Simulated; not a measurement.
# H_i (bond centre, by S) (−1) in a 48-atom cell of LaS2 (P2_1/c)

Aim: the structure, spin and electronic states of H_i (bond centre, by S) in LaS2 (P2_1/c) with charge −1. The model is a cell of 48 host atoms with 1 H put in.

Method: plane-wave PAW DFT, PBEsol and LDA; relaxation and single points of a defect supercell at fixed charge in a uniform background.

## Step 1: The structure

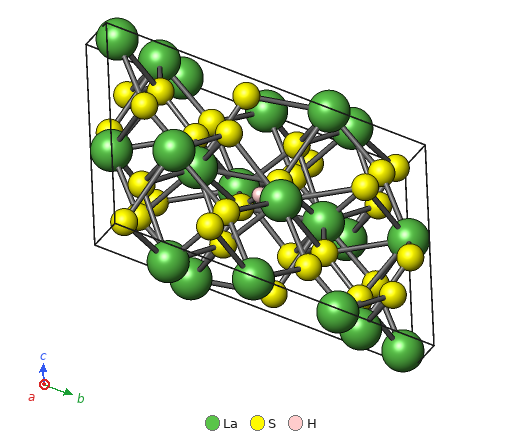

Start, viewed slightly off an axis; lanthanum green, sulfur yellow, hydrogen pink. Some periodic images of atoms are drawn too.

The cell holds 49 atoms: 16 La, 32 S and 1 H. Its edges and angles: a = 12.130 Å, b = 12.155 Å, c = 12.130 Å, α = 96.2°, β = 140.8°, γ = 96.7°. It derives from LaS2 (space group P2_1/c). Nearest the centre at fractional (0.250, 0.250, 0.000): H49 at 0.00 Å, S29 at 1.07 Å, S21 at 1.07 Å, La9 at 2.74 Å, La1 at 2.74 Å, S41 at 3.29 Å, S33 at 3.29 Å, S25 at 3.47 Å. The cell carries charge −1.

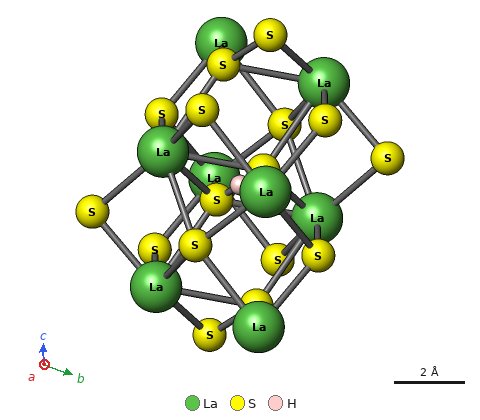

The atoms within 5 Å of the centre.

Known beforehand: the electronic dielectric constant, principal values (8.03, 9.13, 10.73), and the static one, principal values (16.63, 20.71, 22.42), computed on the host (DFPT, PBEsol).

The cell's shortest repeat is 8.1 Å.

## Step 2: Relaxing the atoms, PBEsol

Each atom starts 0.05 Å or so off its site in a random direction: a symmetric start keeps its symmetry, and would miss off-centre moves and Jahn–Teller distortions. Forces are taken at the zone centre alone. The cell holds 1 electron more than the neutral one, with a uniform background that keeps it neutral on the whole.

The input, qm1.relax/input.yaml:

```yaml
crystal:
  lattice:
    - [-8.10155583, 4.07306162, 8.05640467]
    - [8.11194877, -4.07306162, 8.08463659]
    - [8.10155583, 4.07306162, -8.05640467]
  atoms:
    - { symbol: La, position: [0.32793804, 0.04663216, 0.00461725] }
    - { symbol: La, position: [0.32793804, 0.54663216, 0.50461725] }
    - { symbol: La, position: [0.82793804, 0.04663216, 0.50461725] }
    - { symbol: La, position: [0.82793804, 0.54663216, 0.00461725] }
    - { symbol: La, position: [0.45798509, 0.20336784, 0.53130588] }
    - { symbol: La, position: [0.45798509, 0.70336784, 0.03130588] }
    - { symbol: La, position: [0.95798509, 0.20336784, 0.03130588] }
    - { symbol: La, position: [0.95798509, 0.70336784, 0.53130588] }
    - { symbol: La, position: [0.17206196, 0.45336784, 0.99538275] }
    - { symbol: La, position: [0.17206196, 0.95336784, 0.49538275] }
    - { symbol: La, position: [0.67206196, 0.45336784, 0.49538275] }
    - { symbol: La, position: [0.67206196, 0.95336784, 0.99538275] }
    - { symbol: La, position: [0.04201491, 0.29663216, 0.46869412] }
    - { symbol: La, position: [0.04201491, 0.79663216, 0.96869412] }
    - { symbol: La, position: [0.54201491, 0.29663216, 0.96869412] }
    - { symbol: La, position: [0.54201491, 0.79663216, 0.46869412] }
    - { symbol: S, position: [0.22522805, 0.05436594, 0.17263564] }
    - { symbol: S, position: [0.22522805, 0.55436594, 0.67263564] }
    - { symbol: S, position: [0.72522805, 0.05436594, 0.67263564] }
    - { symbol: S, position: [0.72522805, 0.55436594, 0.17263564] }
    - { symbol: S, position: [0.1182697, 0.19563406, 0.92086211] }
    - { symbol: S, position: [0.1182697, 0.69563406, 0.42086211] }
    - { symbol: S, position: [0.6182697, 0.19563406, 0.42086211] }
    - { symbol: S, position: [0.6182697, 0.69563406, 0.92086211] }
    - { symbol: S, position: [0.27477195, 0.44563406, 0.82736436] }
    - { symbol: S, position: [0.27477195, 0.94563406, 0.32736436] }
    - { symbol: S, position: [0.77477195, 0.44563406, 0.32736436] }
    - { symbol: S, position: [0.77477195, 0.94563406, 0.82736436] }
    - { symbol: S, position: [0.3817303, 0.30436594, 0.07913789] }
    - { symbol: S, position: [0.3817303, 0.80436594, 0.57913789] }
    - { symbol: S, position: [0.8817303, 0.30436594, 0.57913789] }
    - { symbol: S, position: [0.8817303, 0.80436594, 0.07913789] }
    - { symbol: S, position: [0.31813334, 0.36945127, 0.31271023] }
    - { symbol: S, position: [0.31813334, 0.86945127, 0.81271023] }
    - { symbol: S, position: [0.81813334, 0.36945127, 0.81271023] }
    - { symbol: S, position: [0.81813334, 0.86945127, 0.31271023] }
    - { symbol: S, position: [0.44325896, 0.38054873, 0.69868207] }
    - { symbol: S, position: [0.44325896, 0.88054873, 0.19868207] }
    - { symbol: S, position: [0.94325896, 0.38054873, 0.19868207] }
    - { symbol: S, position: [0.94325896, 0.88054873, 0.69868207] }
    - { symbol: S, position: [0.18186666, 0.13054873, 0.68728977] }
    - { symbol: S, position: [0.18186666, 0.63054873, 0.18728977] }
    - { symbol: S, position: [0.68186666, 0.13054873, 0.18728977] }
    - { symbol: S, position: [0.68186666, 0.63054873, 0.68728977] }
    - { symbol: S, position: [0.05674104, 0.11945127, 0.30131793] }
    - { symbol: S, position: [0.05674104, 0.61945127, 0.80131793] }
    - { symbol: S, position: [0.55674104, 0.11945127, 0.80131793] }
    - { symbol: S, position: [0.55674104, 0.61945127, 0.30131793] }
    - { symbol: H, position: [0.25, 0.25, 0.0] }
  host:
    repeats: [1, 1, 1]
    atoms:
      - { symbol: La, position: [0.32793804, 0.04663216, 0.00461725] }
      - { symbol: La, position: [0.32793804, 0.54663216, 0.50461725] }
      # ... 46 more atoms of the perfect host
total_charge: -1
basis:
  ecutwfc: 420
  xc_grid: 2
hamiltonian:
  xc: pbesol
kpoints:
  mp_grid: { grid: [1, 1, 1] }
scf:
  occupations: { method: fixed }
  max_iter: 60
output:
  forces: true
  charged_corrections:
    epsilon: [[8.03, 0.0, 0.07], [0.0, 9.13, 0.0], [0.07, 0.0, 10.73]]
    static_epsilon: [[16.66, 0.0, -0.42], [0.0, 20.71, 0.0], [-0.42, 0.0, 22.39]]
    defect_position: [0.25, 0.25, 0.0]
relax:
  f_tol: 0.02
  max_steps: 80
  random_displacement: { amplitude: 0.05, seed: 7030 }
checkpoint:
  write: "../qm1.relax.run"
  compress: false
  write_wavefunctions: true
  write_every: 100000
```

Launch:

```console
> dft run input.yaml --threads 4 --pin off --max-ram 6594MiB --backend cpu --events-out ev --progress --plain --runs-dir out
```

Numbers of over 12 decimals in the logs are rounded to 6 here.

The log of the run:

```text
[... repeated set-up lines and file paths are left out, and long positions are rounded to six places ...]
Engine: dft, aarch64-unknown-linux-gnu
Pseudopotentials: kind: paw
Pseudopotential: La, paw, valence charge 11, recommended cutoff 420 eV (normal), La.paw
Pseudopotential: S, paw, valence charge 6, recommended cutoff 420 eV (normal), S.paw
Pseudopotential: H, paw, valence charge 1, recommended cutoff 420 eV (normal), H.paw
Functional definition: PBEsol
  exchange = pbesol_x
  correlation = pbesol_c
Crystal: 49 atoms, lattice volume = 1065.931 Å³
Basis set: ecut = 420 eV, 20813 PW (Γ), exchange–correlation on 180×180×180 points (8 copies of the dense FFT grid, shifted against one another)
Bands: 234, of which v1, the nominal top of the filled ones, is band 185 counted from 1 (184 counted from 0)
Symmetry: 1 space group operations
k-points: 1
Non-local potential: La, projectors of the file, l = 0: 3, l = 1: 2, l = 2: 2, l = 3: 3
Non-local potential: S, projectors of the file, l = 0: 2, l = 1: 2, l = 2: 2
Non-local potential: H, projectors of the file, l = 0: 2, l = 1: 1
PAW form: soft (Blöchl's): semilocal exchange-correlation on the pseudo side does not see the compensation charge
PAW frozen core: La, regenerated for the run's functional, and the local potential with it (the file was generated under x = pbe(κ = 0.804, μ = 0.219515), c = pbe(β = 0.066725))
PAW frozen core: S, regenerated for the run's functional, and the local potential with it (the file was generated under x = pbe(κ = 0.804, μ = 0.219515), c = pbe(β = 0.066725))
PAW one-centre angular grid: La, 590 points (default); XC on 64 Gauss nodes
PAW one-centre angular grid: S, 110 points (default); XC on 64 Gauss nodes
PAW one-centre angular grid: H, 110 points (default); XC on 64 Gauss nodes
Initial density: superposition of atomic densities (neutral atoms scaled as one to the charged cell's electrons: chi_scale 0, normalization atom), corrected by the library's trained network
Initial wavefunctions: pseudopotential atomic-orbital guess
Functional: x = pbesol(κ = 0.804, μ = 0.123457), c = pbesol(β = 0.046)
SCF iter   1: F=—  HF=-126984.569890 eV  |F-HF|=—  |Δ(HF+E_count)|=         —  Δρ=8.98e-3  dr2=1.89e0  ethr=1.77e-3  ⟨swp⟩=6.0  Hψ=1059  notcnv=0  defer=44
preconditioner: auto → Resta (q_TF=auto, 2.287 Å⁻¹)  ε∞=4.9  [insulator: Δε(μ)=1.036 eV  Ē_g=10.598 eV  n_scr=218 (ndim 8)  ℏωp=20.8 eV  f_vac=0.000  ε∞_Penn≈4.9]
SCF iter   2: F=—  HF=-126984.177419 eV  |F-HF|=—  |Δ(HF+E_count)|=   3.92e-1  Δρ=4.09e-3  dr2=2.83e-1  ethr=5.12e-4  ⟨swp⟩=4.0  Hψ=431  notcnv=0  defer=46
SCF iter   3: F=—  HF=-126984.123562 eV  |F-HF|=—  |Δ(HF+E_count)|=   5.39e-2  Δρ=1.28e-3  dr2=2.50e-2  ethr=7.65e-5  ⟨swp⟩=4.0  Hψ=367  notcnv=0  defer=47
SCF iter   4: F=—  HF=-126984.121473 eV  |F-HF|=—  |Δ(HF+E_count)|=   2.09e-3  Δρ=4.18e-4  dr2=4.43e-3  ethr=6.75e-6  ⟨swp⟩=4.0  Hψ=382  notcnv=0  defer=47
SCF iter   5: F=—  HF=-126984.120979 eV  |F-HF|=—  |Δ(HF+E_count)|=   4.94e-4  Δρ=1.20e-4  dr2=2.73e-4  ethr=1.20e-6  ⟨swp⟩=3.0  Hψ=321  notcnv=0  defer=47
SCF iter   6: F=—  HF=-126984.120997 eV  |F-HF|=—  |Δ(HF+E_count)|=   1.88e-5  Δρ=3.60e-5  dr2=2.05e-5  ethr=7.39e-8  ⟨swp⟩=2.0  Hψ=277  notcnv=0  defer=47
SCF iter   7: F=-126984.120999 eV  HF=-126984.121000 eV  |F-HF|=1.58e-6  |Δ(HF+E_count)|=   2.69e-6  Δρ=1.08e-5  dr2=2.84e-6  ethr=2.70e-9  ⟨swp⟩=5.0  Hψ=778  notcnv=0
SCF 1 converged in 7 iterations: F = -126984.120999 eV  dr2 = 2.84e-6
  greatest PAW one-centre occupation: 0.972 electrons in one spin orbital (limit 2), on the La atom at site 13 (counted from 0), in its partial waves of l = 0
relax step   1: F+E_penalty+E_count = -126984.12099860 eV  Δ(F+E_penalty+E_count) = +0.000e0 eV  max|allowed force component| = 2.066e1 eV/Å  Δτ_max = 0.0000 Å  (7 SCF iters, dr2 threshold 1.00e-5 eV, accepted)
[... the SCF cycles and remarks between the steps are left out from here to the last step ...]
relax step   2: F+E_penalty+E_count = -126990.01777439 eV  Δ(F+E_penalty+E_count) = -5.897e0 eV  max|allowed force component| = 9.866e0 eV/Å  Δτ_max = 0.1949 Å  (6 SCF iters, dr2 threshold 1.00e-4 eV, accepted)
relax step   3: F+E_penalty+E_count = -126993.07562970 eV  Δ(F+E_penalty+E_count) = -3.058e0 eV  max|allowed force component| = 3.244e0 eV/Å  Δτ_max = 0.1981 Å  (6 SCF iters, dr2 threshold 1.00e-4 eV, accepted)
relax step   4: F+E_penalty+E_count = -126993.86419200 eV  Δ(F+E_penalty+E_count) = -7.886e-1 eV  max|allowed force component| = 4.865e-1 eV/Å  Δτ_max = 0.1708 Å  (6 SCF iters, dr2 threshold 1.00e-4 eV, accepted)
relax step   5: F+E_penalty+E_count = -126993.91473257 eV  Δ(F+E_penalty+E_count) = -5.054e-2 eV  max|allowed force component| = 1.152e-1 eV/Å  Δτ_max = 0.0739 Å  (6 SCF iters, dr2 threshold 1.48e-5 eV, accepted)
relax step   6: F+E_penalty+E_count = -126993.93930223 eV  Δ(F+E_penalty+E_count) = -2.457e-2 eV  max|allowed force component| = 2.030e-1 eV/Å  Δτ_max = 0.0915 Å  (7 SCF iters, dr2 threshold 8.30e-7 eV, accepted)
relax step   7: F+E_penalty+E_count = -126993.97841066 eV  Δ(F+E_penalty+E_count) = -3.911e-2 eV  max|allowed force component| = 4.542e-1 eV/Å  Δτ_max = 0.0663 Å  (7 SCF iters, dr2 threshold 2.58e-6 eV, accepted)
relax step   8: F+E_penalty+E_count = -126994.05625141 eV  Δ(F+E_penalty+E_count) = -7.784e-2 eV  max|allowed force component| = 6.237e-1 eV/Å  Δτ_max = 0.0880 Å  (5 SCF iters, dr2 threshold 1.00e-4 eV, accepted)
relax step   9: F+E_penalty+E_count = -126994.11350300 eV  Δ(F+E_penalty+E_count) = -5.725e-2 eV  max|allowed force component| = 6.410e-1 eV/Å  Δτ_max = 0.1945 Å  (5 SCF iters, dr2 threshold 1.00e-4 eV, accepted)
relax step  10: F+E_penalty+E_count = -126994.23105768 eV  Δ(F+E_penalty+E_count) = -1.176e-1 eV  max|allowed force component| = 1.987e-1 eV/Å  Δτ_max = 0.2000 Å  (5 SCF iters, dr2 threshold 1.00e-4 eV, accepted)
relax step  11: F+E_penalty+E_count = -126994.26077600 eV  Δ(F+E_penalty+E_count) = -2.972e-2 eV  max|allowed force component| = 2.357e-1 eV/Å  Δτ_max = 0.1474 Å  (6 SCF iters, dr2 threshold 3.79e-6 eV, accepted)
relax step  12: F+E_penalty+E_count = -126994.28290893 eV  Δ(F+E_penalty+E_count) = -2.213e-2 eV  max|allowed force component| = 3.346e-1 eV/Å  Δτ_max = 0.1730 Å  (6 SCF iters, dr2 threshold 5.34e-6 eV, accepted)
relax step  13: F+E_penalty+E_count = -126994.31582592 eV  Δ(F+E_penalty+E_count) = -3.292e-2 eV  max|allowed force component| = 5.047e-1 eV/Å  Δτ_max = 0.1944 Å  (4 SCF iters, dr2 threshold 1.00e-4 eV, accepted)
relax step  14: F+E_penalty+E_count = -126994.36477176 eV  Δ(F+E_penalty+E_count) = -4.895e-2 eV  max|allowed force component| = 5.425e-1 eV/Å  Δτ_max = 0.1951 Å  (5 SCF iters, dr2 threshold 1.00e-4 eV, accepted)
relax step  15: F+E_penalty+E_count = -126994.41012471 eV  Δ(F+E_penalty+E_count) = -4.535e-2 eV  max|allowed force component| = 6.574e-1 eV/Å  Δτ_max = 0.1951 Å  (5 SCF iters, dr2 threshold 1.00e-4 eV, accepted)
relax step  16: F+E_penalty+E_count = -126994.39439344 eV  Δ(F+E_penalty+E_count) = +1.573e-2 eV  max|allowed force component| = 2.892e-1 eV/Å  Δτ_max = 0.2000 Å  (5 SCF iters, dr2 threshold 1.00e-4 eV, rejected (line search))
relax step  17: F+E_penalty+E_count = -126994.44659557 eV  Δ(F+E_penalty+E_count) = -3.647e-2 eV  max|allowed force component| = 1.503e-1 eV/Å  Δτ_max = 0.0975 Å  (8 SCF iters, accepted)
relax step  18: F+E_penalty+E_count = -126994.44186103 eV  Δ(F+E_penalty+E_count) = +4.735e-3 eV  max|allowed force component| = 1.190e-1 eV/Å  Δτ_max = 0.1000 Å  (6 SCF iters, dr2 threshold 1.41e-6 eV, rejected (line search))
relax step  19: F+E_penalty+E_count = -126994.45347000 eV  Δ(F+E_penalty+E_count) = -6.874e-3 eV  max|allowed force component| = 4.557e-2 eV/Å  Δτ_max = 0.0492 Å  (7 SCF iters, accepted)
relax step  20: F+E_penalty+E_count = -126994.45494965 eV  Δ(F+E_penalty+E_count) = -1.480e-3 eV  max|allowed force component| = 4.352e-2 eV/Å  Δτ_max = 0.0486 Å  (6 SCF iters, accepted)
SCF iter   1: F=—  HF=-126994.455711 eV  |F-HF|=—  |Δ(HF+E_count)|=         —  Δρ=2.72e-4  dr2=6.32e-4  ethr=1.34e-6  ⟨swp⟩=5.0  Hψ=573  notcnv=0  defer=47
SCF iter   2: F=—  HF=-126994.455579 eV  |F-HF|=—  |Δ(HF+E_count)|=   1.31e-4  Δρ=1.41e-4  dr2=1.22e-4  ethr=1.71e-7  ⟨swp⟩=2.0  Hψ=360  notcnv=0  defer=47
SCF iter   3: F=—  HF=-126994.455581 eV  |F-HF|=—  |Δ(HF+E_count)|=   1.59e-6  Δρ=2.44e-5  dr2=8.87e-6  ethr=3.29e-8  ⟨swp⟩=2.0  Hψ=303  notcnv=0  defer=45
SCF iter   4: F=—  HF=-126994.455329 eV  |F-HF|=—  |Δ(HF+E_count)|=   2.52e-4  Δρ=6.59e-6  dr2=8.21e-7  ethr=2.40e-9  ⟨swp⟩=2.0  Hψ=303  notcnv=0  defer=45
SCF iter   5: F=—  HF=-126994.455329 eV  |F-HF|=—  |Δ(HF+E_count)|=   9.66e-9  Δρ=2.32e-6  dr2=1.04e-7  ethr=2.70e-11  ⟨swp⟩=5.0  Hψ=817  notcnv=0
SCF iter   6: F=-126994.455329 eV  HF=-126994.455329 eV  |F-HF|=7.20e-9  |Δ(HF+E_count)|=   1.19e-9  Δρ=7.34e-7  dr2=1.29e-8  ethr=2.70e-11  ⟨swp⟩=4.0  Hψ=695  notcnv=0
SCF 21 converged in 6 iterations: F = -126994.455329 eV  dr2 = 1.29e-8
relax step  21: F+E_penalty+E_count = -126994.45532869 eV  Δ(F+E_penalty+E_count) = -3.790e-4 eV  max|allowed force component| = 1.321e-2 eV/Å  Δτ_max = 0.0121 Å  (6 SCF iters, accepted)
NSCF: frozen V_eff on 1 k-points
the band table was solved once a step of the walk had ended and its energy, with any forces and stress, was formed, with the checks that follow a solve (1382 applications of the Hamiltonian). They found nothing against the state; [...]
SCF converged after 6 iterations
Free energy (F): -126994.455329 eV
Harris-Foulkes:  -126994.455329 eV  (|F-HF|=7.20e-9)
Internal energy: -126994.455329 eV  (E = F + TS)
E sigma→0 (E₀):  -126994.455329 eV
Fermi energy:    9.923931 eV
--- Per-component energies (eV) ---
  E_band       = -214.932253
  E_kinetic    = 6543.274827
  E_local      = -7496.831142  (includes V_loc(G=0)·N_el)
  E_nonlocal   = 2490.741263
  E_hartree    = 2338.809056
  E_xc         = -5334.229920
  E_vxc        = -5210.726816  (∫ρ·V_xc dr)
  E_paw        = -103968.506749  (= ΣΔE_a)
  E_vpaw       = -1219.007276  (= ΣTr[D̂ρ^β])
  E_aug_tail   = -0.001046  (compensation charges beyond the density's cutoff)
  E_ewald      = -21572.406147
  E_core_change = 4.694529  (= ΣΔE_core)
  E_smearing   = -0.000000  (= −TS)
  E_closure    = 0.000000  (closes the sum)
  E_deformation_potential = -17.393916  (in the stress; not in F)
  Σ components = -126994.455329   (vs F -126994.455329, Δ=0.00e0)
--- Forces (eV/Å), atoms counted from 1 ---
  atom   1  La    -0.00072144     0.00102362     0.00043056
  atom   2  La    -0.00145860     0.00014640     0.00103967
  [... 6 atoms left out ...]
  atom   9  La    -0.00185069    -0.00514343     0.00044499
  [... 7 atoms left out ...]
  atom  17  S      0.00100706    -0.00034937    -0.00114684
  [... 3 atoms left out ...]
  atom  21  S      0.00284480     0.00817535     0.00944125
  [... 1 atom left out ...]
  atom  23  S      0.00060515     0.00527217    -0.00567311
  [... 1 atom left out ...]
  atom  25  S     -0.00223991    -0.00576008    -0.00469985
  [... 3 atoms left out ...]
  atom  29  S     -0.01086481    -0.01320625    -0.00465182
  [... 3 atoms left out ...]
  atom  33  S      0.00179531    -0.00041856    -0.00213850
  [... 7 atoms left out ...]
  atom  41  S      0.00906569     0.00391148     0.00172907
  [... 7 atoms left out ...]
  atom  49  H      0.00018872     0.00569732    -0.00366411
  max |Σ_I F_I| component: 1.42e-5 eV/Å
--- Charged-cell corrections in eV (Makov–Payne, q = -1.000 e, ε = [[16.660, 0.000, -0.420], [0.000, 20.710, 0.000], [-0.420, 0.000, 22.390]]) ---
  F (periodic)     = -126994.455329  (uncorrected; the corrections below are reported, never added to it)
  E_corr1          = +0.096467  (monopole, q²α_M/2ε̄L, of the cell on which ε is isotropic)
  F Makov-Payne    = -126994.358862  (F + E_corr1; no measured alignment; for a localised charge, not one spread in a band: unchecked)
  no potential alignment in this run, which stands beside a crystal: run the host's input off dft write-host-input, and read the two finished runs by dft place-levels (neither reads a slab, a wire or a sheet, whose cell leaves a vacuum)
--- Band table (eV) ---
  k-point 0: bands = ["-22.2553", "-22.2338", "-22.2042", "-22.1974", [... 226 left out ...] "12.4649", "12.4777", "12.4843", "12.4882"]
--- Relaxed structure (21 steps of the walk, 19 accepted, 0 SCFs on fresh bases) ---
  F+E_penalty+E_count = -126994.45532869 eV   max|allowed force component| = 1.321e-2 eV/Å
  atoms:
    - { symbol: La, position: [0.313083, 0.040850, -0.008445] }
    - { symbol: La, position: [0.329498, 0.544362, 0.503020] }
    [... 6 atoms left out ...]
    - { symbol: La, position: [0.176554, 0.453840, 1.008784] }
    [... 7 atoms left out ...]
    - { symbol: S, position: [0.224230, 0.048579, 0.175325] }
    [... 3 atoms left out ...]
    - { symbol: S, position: [0.018742, 0.150322, 0.862140] }
    [... 1 atom left out ...]
    - { symbol: S, position: [0.628748, 0.206097, 0.423369] }
    [... 1 atom left out ...]
    - { symbol: S, position: [0.278785, 0.449486, 0.828002] }
    [... 3 atoms left out ...]
    - { symbol: S, position: [0.366663, 0.292327, 0.060768] }
    [... 3 atoms left out ...]
    - { symbol: S, position: [0.317125, 0.366914, 0.309118] }
    [... 7 atoms left out ...]
    - { symbol: S, position: [0.181719, 0.127333, 0.689017] }
    [... 7 atoms left out ...]
    - { symbol: H, position: [0.203118, 0.280218, -0.123690] }
```

The job ended after 97 s (4 threads of Arm Neoverse V2, shared host; peak memory 1.3 GiB).

(Continued in part 2 of 2.)

[Logs are printed without paths, hosts, clocks, repeated set-up lines and the standing remarks that a program may print on its own settings, such as how far it seeks lower states.]

[Hosts, paths, dates, database ids (printed as entryN), source tags and the programs' standing remarks are cut or masked in the printed files.]

[A defect's name tells the site on which it was built; relaxed atoms can leave that site.]

[For some hosts the program warned that the k-mesh of the response run may be too coarse for force constants and the static dielectric constant; such warnings are not shown here.]
